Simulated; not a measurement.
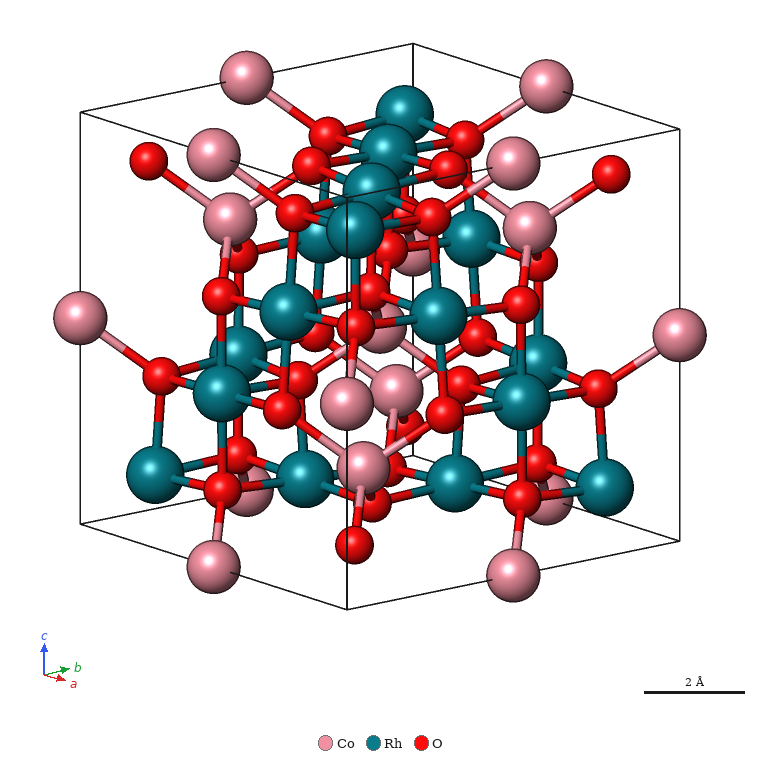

*The structure (ball-and-stick view of the cell 4 times as large as that of the calculation, set on its symmetry axes, seen at an oblique angle).*

Single-point calculation of CoRh2O4 (part 1 of 2)

- system: CoRh2O4 (14 atoms in the cell)
- method: DFT PBE+U, scalar-relativistic, plane waves, PAW, Ueff = 3.3 eV on Co d, spin-polarised

The structure derives from a Materials Project entry. Figures and captions count atoms from 1; the log counts them from 0 in places.

Log:
```
Co: projections on atomic orbitals take those of the free atom [Ne] 3s2 3p6 3d7 4s2, of charge +0.00 (hamiltonian.pseudopotentials.projection_atoms); the dataset's partial waves leave at most 1.4e-6 of an orbital's norm unspanned inside its sphere
Rh: projections on atomic orbitals take those of the free atom [Ar 3d10] 4s2 4p6 4d8 5s1, of charge +0.00 (hamiltonian.pseudopotentials.projection_atoms); the dataset's partial waves leave at most 8.9e-6 of an orbital's norm unspanned inside its sphere
O: projections on atomic orbitals take those of the free atom [He] 2s2 2p4, of charge +0.00 (hamiltonian.pseudopotentials.projection_atoms); the dataset's partial waves leave at most 1.9e-8 of an orbital's norm unspanned inside its sphere
Engine: dft, x86_64-unknown-linux-gnu
Pseudopotentials: kind: paw
Pseudopotential: Co, paw, valence charge 17, recommended cutoff 420 eV (normal), Co.paw
Pseudopotential: Rh, paw, valence charge 17, recommended cutoff 420 eV (normal), Rh.paw
Pseudopotential: O, paw, valence charge 6, recommended cutoff 420 eV (normal), O.paw
Functional definition: PBE
  parameter kappa = 0.804
  parameter beta = 0.06672455060314922
  exchange = pbe_x(kappa = kappa, mu = beta*pi^2/3)
  correlation = pbe_c(beta = beta)
Crystal: 14 atoms, lattice volume = 159.295 Å³
Basis set: ecut = 420 eV, 3119 PW (Γ), exchange–correlation on 90×90×90 points (8 copies of the dense FFT grid, shifted against one another)
Bands: 94, of which v1, the nominal top of the filled ones, is band 75 counted from 1 (74 counted from 0)
Symmetry: 24 space group operations
Space group: F-43m (ITA 216), of the structure as read, at distance tolerance 5.4e-5 Å
Magnetic group: BNS 227.130 (UNI 1632), of the structure as read, at distance tolerance 5.4e-5 Å
k-points: 8 of 64 (time reversal used)
Non-local potential: Co, projectors of the file, l = 0: 3, l = 1: 2, l = 2: 3, l = 3: 1
Non-local potential: Rh, projectors of the file, l = 0: 3, l = 1: 2, l = 2: 2, l = 3: 1
Non-local potential: O, projectors of the file, l = 0: 2, l = 1: 2, l = 2: 1
PAW form: soft (Blöchl's): semilocal exchange-correlation on the pseudo side does not see the compensation charge
PAW one-centre angular grid: Co, 590 points (default); XC on 64 Gauss nodes
PAW one-centre angular grid: Rh, 590 points (default); XC on 64 Gauss nodes
PAW one-centre angular grid: O, 110 points (default); XC on 64 Gauss nodes
Initial density: read from a saved state, or passed on in memory by an earlier SCF of this step, an earlier step, the calling program or the single point that the run made first
Stability of the state it starts from, as read at its close in the collinear treatment: not read negative (Ritz values of 1 − χ₀K, real part plus size of imaginary part, from 0.93 to 0.96, by its mixing steps under the symmetry group of the SCF that read it); its run was given moments
Starting moments: Σ|m| = 6 μB on 2 of 14 sites; this step starts from the density that it was given
Initial wavefunctions: pseudopotential atomic-orbital guess
Functional: x = pbe(κ = 0.804, μ = 0.2195149727645171), c = pbe(β = 0.06672455060314922)
iter 1 solved again at ethr=1.01e-7 eV; its pass at ethr=3.10e-3 eV (dr2=1.51e-4 eV) is discarded
SCF iter   1: F=—  HF=-40391.909131 eV  |F-HF|=—  |Δ(HF+E_count)|=         —  Δρ=6.06e-5 (↑6.06e-5 ↓6.06e-5)  dr2=1.43e-5  dr2_m=8.22e-7  M=0.000 μB ∫|m|=5.717 μB  β_m=0.30  ethr=1.01e-7  ⟨swp⟩=3.2  Hψ=9280  notcnv=0
preconditioner: auto → Resta (q_TF=auto, 2.701 Å⁻¹)  ε∞=8.9  [insulator: Δε(μ)=0.833 eV  Ē_g=10.571 eV  σ=0.050 eV  W_gap=1.00  n_scr=58 (ndim 8)  ℏωp=29.7 eV  f_vac=0.069  D(μ)=0.00/eV (n_scr^D=0)  ε∞_Penn≈8.9]
spin=Collinear: Resta preconditioning applied to the charge; magnetization (m = ρ↑ − ρ↓) channel mixes plain (no charge-response kernel on spin).
SCF iter   2: F=—  HF=-40391.909455 eV  |F-HF|=—  |Δ(HF+E_count)|=   3.24e-4  Δρ=3.24e-5 (↑3.24e-5 ↓3.24e-5)  dr2=3.35e-6  dr2_m=4.99e-7  M=0.000 μB ∫|m|=5.716 μB  β_m=0.40  ethr=9.53e-9  ⟨swp⟩=1.3  Hψ=1635  notcnv=0
SCF iter   3: F=—  HF=-40391.909455 eV  |F-HF|=—  |Δ(HF+E_count)|=   1.45e-7  Δρ=1.64e-5 (↑1.64e-5 ↓1.64e-5)  dr2=1.05e-6  dr2_m=1.74e-7  M=0.000 μB ∫|m|=5.716 μB  β_m=0.63  ethr=2.24e-9  ⟨swp⟩=2.0  Hψ=1779  notcnv=0
SCF iter   4: F=—  HF=-40391.909455 eV  |F-HF|=—  |Δ(HF+E_count)|=   9.95e-8  Δρ=8.10e-6 (↑8.10e-6 ↓8.10e-6)  dr2=2.59e-7  dr2_m=1.45e-8  M=0.000 μB ∫|m|=5.716 μB  β_m=0.64  ethr=7.03e-10  ⟨swp⟩=2.0  Hψ=2005  notcnv=0
SCF iter   5: F=-40391.909455 eV  HF=-40391.909455 eV  |F-HF|=1.13e-8  |Δ(HF+E_count)|=   2.26e-9  Δρ=3.16e-6 (↑3.16e-6 ↓3.16e-6)  dr2=6.04e-8  dr2_m=6.55e-10  M=0.000 μB ∫|m|=5.716 μB  ethr=6.67e-11  ⟨swp⟩=4.9  Hψ=4985  notcnv=0
SCF 1 converged in 5 iterations: F = -40391.909455 eV  dr2 = 6.04e-8
  greatest PAW one-centre occupation: 1.003 electrons in one spin orbital (limit 2), on the Co atom at site 1 (counted from 0), in its partial waves of l = 1
```

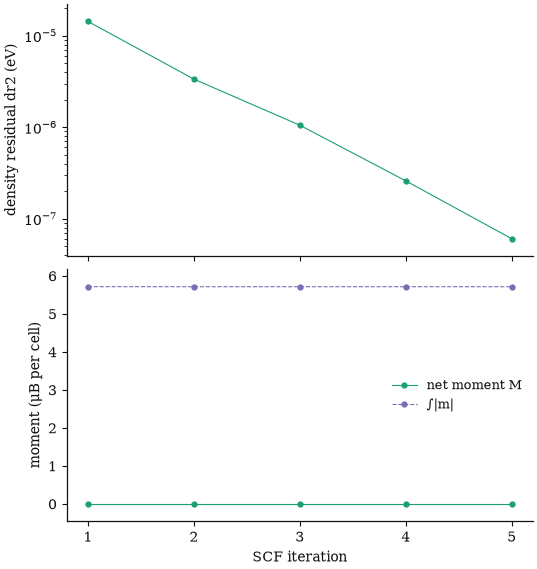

*Convergence of the self-consistent field: density residual dr2 and magnetic moment against the SCF iteration.*

The residual falls at every step. The net moment stays at 0.0 μB per cell.

```
SCF converged after 5 iterations
Magnetization: 0.0000 μB (75.0000 up, 75.0000 down)
Absolute magnetization: 5.7151 μB (∫|ρ↑−ρ↓|, with the PAW one-centre terms)
Spin contamination: 3.0202 ħ² per cell (⟨S²⟩ above its minimum at these occupations)
Per-site moments (μB) at R_I (Å): [(2.429615710909044, 0.8342951514274283), (-2.429615744300998, 0.8342951514274285), (5.439048114320983e-9, 0.8511119102090041), (5.4390480282249166e-9, 0.8511119102090041), (5.439047753122425e-9, 0.8511119102090041), (5.439048037360398e-9, 0.8511119102090041), (-0.02859808267754204, 0.8342951514274285), (-0.028598082677542297, 0.8342951514274288), (-0.028598082677542304, 0.8342951514274285), (0.02859807840244853, 0.8342951514274283), (0.02859807840244842, 0.8342951514274283), (-0.028598082677542123, 0.8342951514274285), (0.02859807840244869, 0.8342951514274285), (0.02859807840244865, 0.8342951514274283)]
Free energy (F): -40391.909455 eV
Harris-Foulkes:  -40391.909455 eV  (|F-HF|=1.13e-8)
Internal energy: -40391.909455 eV  (E = F + TS)
E sigma→0 (E₀):  -40391.909455 eV
Fermi energy:    12.872014 eV
--- Per-component energies (eV) ---
  E_band       = -1575.943919
  E_kinetic    = 4565.164154
  E_local      = -18194.097917  (includes V_loc(G=0)·N_el)
  E_nonlocal   = 2741.294659
  E_hartree    = 6971.250681
  E_xc         = -1777.667946
  E_vxc        = -2253.467244  (∫ρ·V_xc dr)
  E_hubbard    = 1.266901  (on-site DFT+U / exact-exchange correction)
  E_vhub       = -21.552960  (the Hubbard potential's part of the band-sum identity)
  E_paw        = -18650.448226  (= ΣΔE_a)
  E_vpaw       = -2355.803022  (= ΣTr[D̂ρ^β])
  E_aug_tail   = 0.023824  (compensation charges beyond the density's cutoff)
  E_ewald      = -16048.695585
  E_smearing   = -0.000000  (= −TS)
  E_closure    = -0.000000  (closes the sum)
  Σ components = -40391.909455   (vs F -40391.909455, Δ=0.00e0)
--- Forces (eV/Å), atoms counted from 1 ---
  atom   1  Co     0.00000000    -0.00000000    -0.00000000
  atom   2  Co    -0.00000000     0.00000000    -0.00000000
  atom   3  Rh     0.00000002     0.00000002    -0.00000002
  atom   4  Rh    -0.00000002    -0.00000002    -0.00000002
  atom   5  Rh     0.00000002    -0.00000002     0.00000002
  atom   6  Rh    -0.00000002     0.00000002     0.00000002
  atom   7  O      0.00409123    -0.00409123     0.00409123
  atom   8  O     -0.00409123    -0.00409123    -0.00409123
  atom   9  O      0.00409123     0.00409123    -0.00409123
  atom  10  O     -0.00409103    -0.00409103     0.00409103
  atom  11  O     -0.00409103     0.00409103    -0.00409103
  atom  12  O     -0.00409123     0.00409123     0.00409123
  atom  13  O      0.00409103     0.00409103     0.00409103
  atom  14  O      0.00409103    -0.00409103    -0.00409103
  max |Σ_I F_I| component: 6.07e-18 eV/Å
--- Stress (GPa, compression-positive) ---
       -0.084687       0.000000      -0.000000
        0.000000      -0.084687       0.000000
       -0.000000       0.000000      -0.084687
  P = ⅓ Tr σ = -0.0847 GPa (-0.847 kbar)
--- Band table (eV; the first three rows and the last of 16) ---
  k-point 0 ↑: bands = ["-84.4902", "-81.3837", "-66.0212", "-66.0053", "-66.0053", "-66.0053", "-47.7686", "-47.7686", "-47.7686", "-44.7267", "-44.7267", "-44.7267", "-34.1197", "-33.9844", "-33.9844", "-33.9844", "-33.9110", "-33.9110", "-33.8720", "-33.8720", "-33.8720", "-33.8496", "-33.8496", "-33.8496", "-7.2401", "-6.3801", "-6.3801", "-6.3801", "-6.0911", "-5.9608", "-5.9608", "-5.9608", "4.3857", "5.4780", "5.4780", "5.4780", "6.1856", "6.1856", "6.2375", "6.2375", "6.2375", "6.3728", "6.6380", "6.6380", "6.9243", "6.9243", "6.9243", "7.7827", "7.7827", "7.7827", "8.7927", "8.7927", "8.9336", "8.9336", "8.9336", "9.0557", "9.0557", "9.0557", "10.0213", "10.0213", "10.0213", "10.0405", "10.0405", "10.5468", "10.5468", "11.2769", "11.3228", "11.3228", "11.3228", "12.0324", "12.0324", "12.0324", "12.3322", "12.3322", "12.3322", "14.2431", "14.2431", "14.2431", "14.9818", "15.1421", "15.1421", "15.1421", "15.1566", "15.1566", "15.1566", "15.1858", "15.1858", "19.0366", "19.9036", "19.9036", "19.9036", "20.1404", "20.1404", "20.1404"]
  k-point 1 ↑: bands = ["-84.4901", "-81.3837", "-66.0195", "-66.0069", "-66.0053", "-66.0053", "-47.7686", "-47.7686", "-47.7686", "-44.7267", "-44.7267", "-44.7267", "-34.1016", "-33.9844", "-33.9770", "-33.9770", "-33.9074", "-33.9074", "-33.8907", "-33.8757", "-33.8757", "-33.8571", "-33.8571", "-33.8496", "-7.1064", "-6.4005", "-6.3382", "-6.3382", "-6.2004", "-6.0053", "-6.0053", "-5.9961", "4.6689", "5.6658", "5.6662", "5.6662", "6.0392", "6.0392", "6.1419", "6.2972", "6.2972", "6.5841", "6.7068", "6.7068", "6.8553", "6.9200", "6.9200", "7.5774", "7.8463", "7.8463", "8.3910", "8.3910", "8.4631", "8.6144", "8.6144", "9.1882", "9.3018", "9.3018", "9.3162", "9.7948", "9.7948", "10.2600", "10.2600", "10.7686", "10.7686", "11.4318", "11.5036", "11.5036", "11.5825", "12.0319", "12.0534", "12.0534", "12.2821", "12.2821", "12.3101", "14.1741", "14.1741", "14.2464", "14.8951", "14.8951", "14.9495", "14.9631", "14.9631", "15.0377", "15.2611", "15.2611", "15.7474", "18.6596", "19.9396", "19.9396", "20.0880", "20.9678", "20.9678", "21.0205"]
```

Time and hardware: the PBE+U single point behind this (14 atoms in its input) needed 5.2 s of wall time on 4 threads of Intel Xeon Platinum 8488C (Sapphire Rapids), with a peak memory of 0.82 GiB. Launch command: `dft run input.yaml --threads 4 --pin off --max-ram 10240MiB --backend cpu --events-out ev --progress --plain --runs-dir out`. The host was shared, so the time is rough. The program was a development build.
